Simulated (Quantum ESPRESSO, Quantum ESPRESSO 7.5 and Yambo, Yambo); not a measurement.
# CdTe (F-43m): G0W0 with Yambo, start to end

Wanted: ground state, empty states, screening and self-energy for CdTe (F-43m).

Program: Quantum ESPRESSO 7.5 and Yambo 5.3.0. Level of theory: PBE and many-body steps on it, plane waves. Results are calculated unless marked as measured.

**Experimental background.**

- Gap 1.48 ± 0.02 eV: direct optical gap from Tauc analysis, 1.5 h deposition; UV-vis diffuse reflectance; film (electrodeposited 1.5 h on FTO, Te-rich) (“Electrodeposition of CdTe Thin Films for Solar Energy Water Splitting”, 2020, pmc:7177234).

- Gap 1.592 eV: near-band-edge L1 bound-exciton energy extrapolated to 0 K (Varshni), slightly below the true gap; temperature-dependent photoluminescence; 0 K; bulk crystal (vertical Bridgman single crystal) (“Photoluminescence characteristics of Cd1-xMnxTe single crystals grown by the vertical Bridgman method”, 2012, pmc:3275455).

- Gap 1.32 ± 0.02 eV: direct optical gap from Tauc analysis, 2.5 h deposition; UV-vis diffuse reflectance; film (electrodeposited 2.5 h on FTO, nearly stoichiometric) (“Electrodeposition of CdTe Thin Films for Solar Energy Water Splitting”, 2020, pmc:7177234).

Most raw output is cut from this account.

**1. The structure**

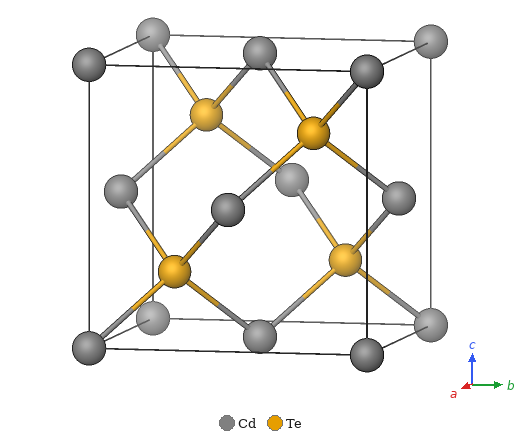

The cell as given, slightly off an axis (cadmium grey, tellurium orange). This picture shows the conventional cell, with its axes. Bonds to atoms that aren't drawn are left out. Some periodic images of atoms are drawn too.

The cell and positions come from the Crystallography Open Database and are kept as given unless a step says otherwise. Spin-orbit coupling is left out unless a step names it.

**2. Ground state**

This step: Quantum ESPRESSO 7.5; DFT, PBE, plane waves, norm-conserving pseudopotentials.

The ground-state density comes first.

The input, pw.in:

```
&control
  calculation = 'scf'
  prefix = 'x'
  outdir = 'o'
  pseudo_dir = 'pseudo'
/
&system
  ibrav = 0
  nat = 2
  ntyp = 2
  ecutwfc = 94.0
  nbnd = 27
  force_symmorphic = .true.
/
&electrons
  conv_thr = 1e-10
  electron_maxstep = 80
  mixing_beta = 0.5
/
ATOMIC_SPECIES
  Cd 112.41 Cd.upf
  Te 127.6 Te.upf
CELL_PARAMETERS angstrom
  0.0000000000 3.2400000000 3.2400000000
  3.2400000000 0.0000000000 3.2400000000
  3.2400000000 3.2400000000 0.0000000000
ATOMIC_POSITIONS crystal
  Cd 0.0000000000 0.0000000000 0.0000000000
  Te 0.2500000000 0.2500000000 0.2500000000
K_POINTS automatic
  6 6 6 0 0 0
```

Launch:

```
OMP_NUM_THREADS=1 mpirun -n 4 pw.x -nk 4 -in pw.in > pw.out
```

Run time: 16 s. Hardware: 4 MPI ranks of Arm Neoverse V2, shared host; peak memory 0.39 GiB.

Numbers from this step:

| Quantity | Value |
| --- | --- |
| total energy | -12404.6757 eV |
| gap | 0.7705 eV |
| k of the valence top | 0, 0, 0 |
| k of the conduction bottom | 0, 0, 0 |
| least direct gap | 0.7705 eV |

The gap is direct, at Γ.

**3. Bands along the symmetry lines**

Levels along a band path, at the cheap level, show where the edges lie and whether the meshes to come will hold them.

The input, pw.in:

```
&control
  calculation = 'bands'
  prefix = 'x'
  outdir = 'o'
  pseudo_dir = 'pseudo'
/
&system
  ibrav = 0
  nat = 2
  ntyp = 2
  ecutwfc = 94.0
  nbnd = 28
  force_symmorphic = .true.
/
&electrons
  conv_thr = 1e-9
  electron_maxstep = 80
  diago_full_acc = .true.
  diago_thr_init = 5e-6
/
ATOMIC_SPECIES
  Cd 112.41 Cd.upf
  Te 127.6 Te.upf
CELL_PARAMETERS angstrom
  0.0000000000 3.2400000000 3.2400000000
  3.2400000000 0.0000000000 3.2400000000
  3.2400000000 3.2400000000 0.0000000000
ATOMIC_POSITIONS crystal
  Cd 0.0000000000 0.0000000000 0.0000000000
  Te 0.2500000000 0.2500000000 0.2500000000
K_POINTS crystal
  50
  0.00000000 0.00000000 0.00000000 1
  -0.06250000 -0.06250000 0.00000000 1
  -0.12500000 -0.12500000 0.00000000 1
  -0.18750000 -0.18750000 0.00000000 1
  -0.25000000 -0.25000000 0.00000000 1
  -0.31250000 -0.31250000 0.00000000 1
  -0.37500000 -0.37500000 0.00000000 1
  -0.43750000 -0.43750000 0.00000000 1
  -0.50000000 -0.50000000 0.00000000 1
  -0.48437500 -0.48437500 0.03125000 1
  -0.46875000 -0.46875000 0.06250000 1
  -0.45312500 -0.45312500 0.09375000 1
  -0.43750000 -0.43750000 0.12500000 1
  -0.42187500 -0.42187500 0.15625000 1
  -0.40625000 -0.40625000 0.18750000 1
  -0.39062500 -0.39062500 0.21875000 1
  -0.37500000 -0.37500000 0.25000000 1
  -0.37500000 0.00000000 0.37500000 1
  -0.32812500 0.00000000 0.32812500 1
  -0.28125000 0.00000000 0.28125000 1
  -0.23437500 0.00000000 0.23437500 1
  -0.18750000 0.00000000 0.18750000 1
  -0.14062500 0.00000000 0.14062500 1
  -0.09375000 0.00000000 0.09375000 1
  -0.04687500 0.00000000 0.04687500 1
  0.00000000 0.00000000 0.00000000 1
  0.00000000 0.00000000 0.06250000 1
  0.00000000 0.00000000 0.12500000 1
  0.00000000 0.00000000 0.18750000 1
  0.00000000 0.00000000 0.25000000 1
  0.00000000 0.00000000 0.31250000 1
  0.00000000 0.00000000 0.37500000 1
  0.00000000 0.00000000 0.43750000 1
  0.00000000 0.00000000 0.50000000 1
  -0.06250000 -0.03125000 0.46875000 1
  -0.12500000 -0.06250000 0.43750000 1
  -0.18750000 -0.09375000 0.40625000 1
  -0.25000000 -0.12500000 0.37500000 1
  -0.31250000 -0.15625000 0.34375000 1
  -0.37500000 -0.18750000 0.31250000 1
  -0.43750000 -0.21875000 0.28125000 1
  -0.50000000 -0.25000000 0.25000000 1
  -0.50000000 -0.28125000 0.21875000 1
  -0.50000000 -0.31250000 0.18750000 1
  -0.50000000 -0.34375000 0.15625000 1
  -0.50000000 -0.37500000 0.12500000 1
  -0.50000000 -0.40625000 0.09375000 1
  -0.50000000 -0.43750000 0.06250000 1
  -0.50000000 -0.46875000 0.03125000 1
  -0.50000000 -0.50000000 0.00000000 1
```

Run time: 12 s. Hardware: 4 MPI ranks; peak memory 0.32 GiB; 49 s of CPU time.

This step gave:

| Quantity | Value |
| --- | --- |
| gap | 0.7705 eV |
| k of the valence top | 0, 0, 0 |
| k of the conduction bottom | 0, 0, 0 |
| least direct gap | 0.7705 eV |

The gap is 0.770 eV, as in the run before at this level.

The electronic bands at the labelled points (eV, zero at the top of the highest filled band):

```csv
point,band 19,band 20,band 21,band 22,band 23,band 24,band 25,band 26
Γ,-8.02,0.00,0.00,0.00,0.77,4.62,4.62,4.62
X,-7.53,-4.30,-1.86,-1.86,2.62,2.68,8.83,9.15
U,-7.48,-4.20,-2.55,-1.54,2.91,4.53,7.36,7.48
jump to K,-7.48,-4.20,-2.55,-1.54,2.91,4.53,7.36,7.48
Γ,-8.02,0.00,0.00,0.00,0.77,4.62,4.62,4.62
L,-7.67,-4.42,-0.77,-0.77,1.82,5.21,5.21,7.07
W,-7.45,-4.18,-2.32,-2.19,4.26,4.69,5.57,6.32
X,-7.53,-4.30,-1.86,-1.86,2.62,2.68,8.83,9.15
```

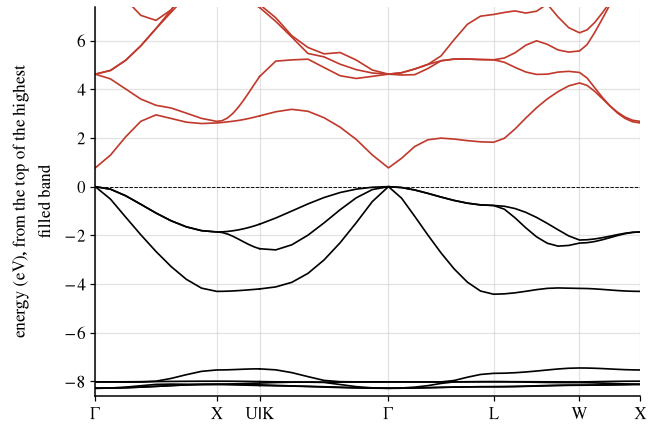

Electronic bands along the path; lines of filled and empty bands in two colours.

**4. Empty states on the mesh, 4×4×4 mesh, 137 bands**

The sums over transitions need many empty states on a uniform mesh; this step solves for them.

The input, pw.in:

```
&control
  calculation = 'nscf'
  prefix = 'x'
  outdir = 'o'
  pseudo_dir = 'pseudo'
/
&system
  ibrav = 0
  nat = 2
  ntyp = 2
  ecutwfc = 94.0
  nbnd = 137
  force_symmorphic = .true.
/
&electrons
  conv_thr = 1e-9
  electron_maxstep = 80
  diago_full_acc = .true.
  diago_thr_init = 5e-6
/
ATOMIC_SPECIES
  Cd 112.41 Cd.upf
  Te 127.6 Te.upf
CELL_PARAMETERS angstrom
  0.0000000000 3.2400000000 3.2400000000
  3.2400000000 0.0000000000 3.2400000000
  3.2400000000 3.2400000000 0.0000000000
ATOMIC_POSITIONS crystal
  Cd 0.0000000000 0.0000000000 0.0000000000
  Te 0.2500000000 0.2500000000 0.2500000000
K_POINTS automatic
  4 4 4 0 0 0
```

The job ended after 22 s (4 MPI ranks; peak memory 0.57 GiB; 86 s of CPU time).

This step gave:

| Quantity | Value |
| --- | --- |
| gap | 0.7705 eV |
| k of the valence top | 0, 0, 0 |
| k of the conduction bottom | 0, 0, 0 |
| least direct gap | 0.7705 eV |
| k points computed | 8 |
| lowest point of the top converged band, above the valence top | 70.6784 eV |

On this mesh the gap is 0.770 eV.

**5. Conversion and set-up**

This step: Yambo 5.3.0; conversion and set-up on PBE, plane waves, norm-conserving pseudopotentials.

The states are converted to the many-body program's format and the q mesh is built.

Launch:

```
(cd o/x.save; p2y > p2y.log; mv SAVE ../..); yambo > setup.log
```

**6. Screening and self-energy, 4×4×4 mesh, 137 bands, screening to 156.5 eV**

Now the one-shot GW correction: screening in the RPA, then the self-energy of the levels asked for.

This step: G0W0 on PBE, plane waves, norm-conserving pseudopotentials.

The input, gw1.in:

```
HF_and_locXC
gw0
dyson
ppa
em1d
rim_cut
RandQpts= 1000000
RandGvec= 1 RL
EXXRLvcs= 94 Ry
VXCRLvcs= 376 Ry
Chimod= "HARTREE"
% BndsRnXp
 1 | 137 |
%
NGsBlkXp= 11.5 Ry
% LongDrXp
 1 | 1 | 1 |
%
% GbndRnge
 1 | 137 |
%
DysSolver= "n"
ExtendOut
PPAPntXp= 27.21138 eV
% QPkrange
 1 | 1 | 21 | 24 |
%
```

Launch:

```
OMP_NUM_THREADS=1 mpirun -n 4 yambo -F gw1.in -J gw1 -C gw1 > gw1.log
```

This step gave:

```yaml
g0w0_gap_on_the_points_computed: 1.538 eV
starting_gap_on_the_mesh: 0.7705 eV
k_of_the_valence_top: 0, 0, 0
k_of_the_conduction_bottom: 0, 0, 0
least_direct_g0w0_gap_on_the_computed_points: 1.538 eV
z_at_the_valence_top: 0.7988
z_at_the_conduction_bottom: 0.8108
```

The gap on the mesh goes from 0.77 eV to 1.54 eV, a correction of +0.77 eV.

Limits: finite bands, cutoff and mesh; no spin-orbit coupling; coarse k mesh. v1 is the top filled band, c1 the lowest empty one. Levels before and after the correction, in eV, zero at the valence-band top of each column:

```csv
,conduction bottom,valence top
Kohn-Sham,0.77,0.00
G0W0,1.54,0.00
```

```csv
,level,energy (eV)
Kohn-Sham,Γ v2-v1,0.000
Kohn-Sham,Γ c1,0.770
Kohn-Sham,Γ c2,4.620
G0W0,Γ v2-v1,0.000
G0W0,Γ c1,1.538
G0W0,Γ c2,5.289
```

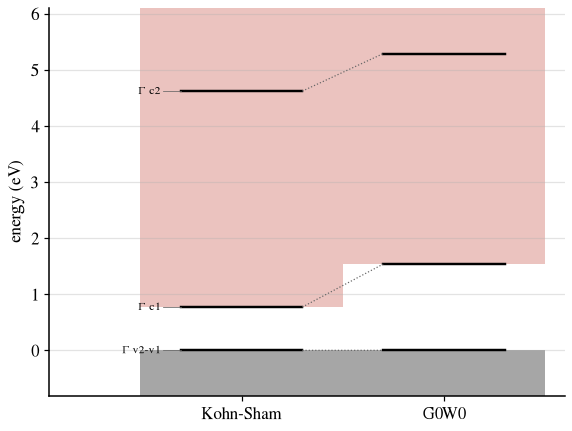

Levels before and after the correction. Shaded: valence and conduction bands.

**7. Where the time went**

Times are wall times on the hardware named with each run, good to a factor of about two.

```csv
step,time,memory (GiB)
ground state,16 s,0.39
bands along the symmetry lines,12 s,0.32
empty states on the mesh,22 s,0.57
```

**8. What came out**

| Quantity | Value |
| --- | --- |
| PBE gap | 0.77 eV, direct |
| G0W0 gap on the mesh | 1.54 eV |
| GW settings | 4×4×4 mesh, 137 bands, screening to 156.5 eV, Godby-Needs plasmon pole |
| known limits | not at the basis limit; no spin-orbit coupling; coarse k mesh |

**Reading.** G0W0 moves the gap on the mesh from 0.77 eV to 1.54 eV (+0.77 eV), with Z of 0.80 and 0.81 at the edges. Only 1 of the mesh's irreducible points was corrected, so a valley elsewhere could overtake. The dearest step here is «screening and self-energy». Against experiment, by G0W0@PBE: the direct gap of 1.54 eV lies +0.06 eV from the measured 1.48 ± 0.02 eV (direct, 2020); the direct gap of 1.54 eV lies −0.05 eV from the measured 1.592 eV (exciton, 0 K, 2012); the direct gap of 1.54 eV lies +0.22 eV from the measured 1.32 ± 0.02 eV (direct, 2020). An exciton line or allowed optical edge lies below the quasiparticle gap by the binding energy; a forbidden edge can push the onset above it. The calculation has static nuclei and no excitons; a measured gap holds zero-point and thermal motion, which mostly lowers it. With atoms this heavy the missing spin-orbit coupling can matter too. Bands and cutoff are finite, so the gap is not at the basis limit. The miss can reach some tenths of an eV and take either sign; the mesh is an error of its own. In the G0W0 run levels were corrected at 1 k point alone, so a gap called «on the mesh» is the least over those, and an edge elsewhere would be missed. The 4×4×4 mesh is coarse for this cell, which bears on the long-range parts of exchange and screening.

[Paths, hosts, dates, memory and timing lines, banners, echoed tables and standing remarks are left out of the program output.]

[Logs are printed without paths, hosts, clocks, repeated set-up lines and the standing remarks that a program may print on its own settings, such as how far it seeks lower states.]

[Runs of the session that timed out or met a known fault of the program may be left out.]

[Hosts, paths, dates, database ids (printed as entryN), source tags and the programs' standing remarks are cut or masked in the printed files.]
